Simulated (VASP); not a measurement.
# Atoms in LaFePO

LaFePO, tetragonal, space group P4/nmm (No. 129), a = 3.854 Å and c = 8.297 Å. Cell and atoms were relaxed with LDA in VASP.

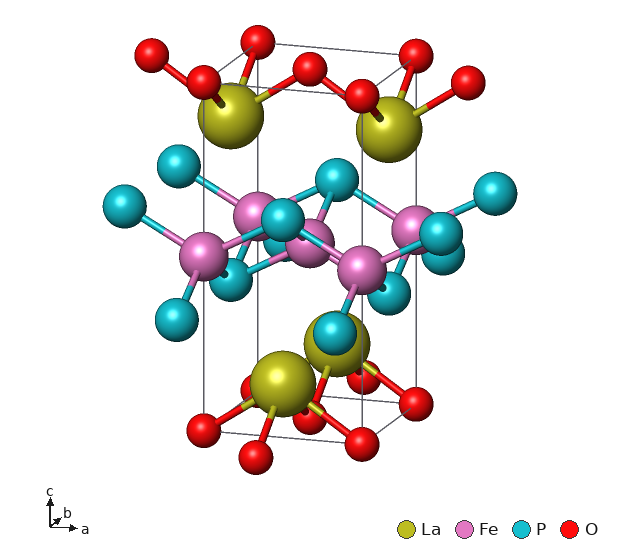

Thin lines mark the conventional cell. Atoms beyond the cell are drawn where they complete the neighbours of those inside.

**How many O atoms surround each La, and how far away?** Four O, 2.31 Å away.

**How many P atoms surround each Fe, and how far away?** Four P, 2.19 Å away.

Run time: 6.4 min on 8 MPI ranks of Intel Xeon Platinum 8259CL at 2.50GHz (Skylake/Cascade Lake), shared host (VASP, cell relaxation, LDA, spin-polarised, LaFePO, 8 atoms, k-mesh 8×8×4, cutoff 520 eV).
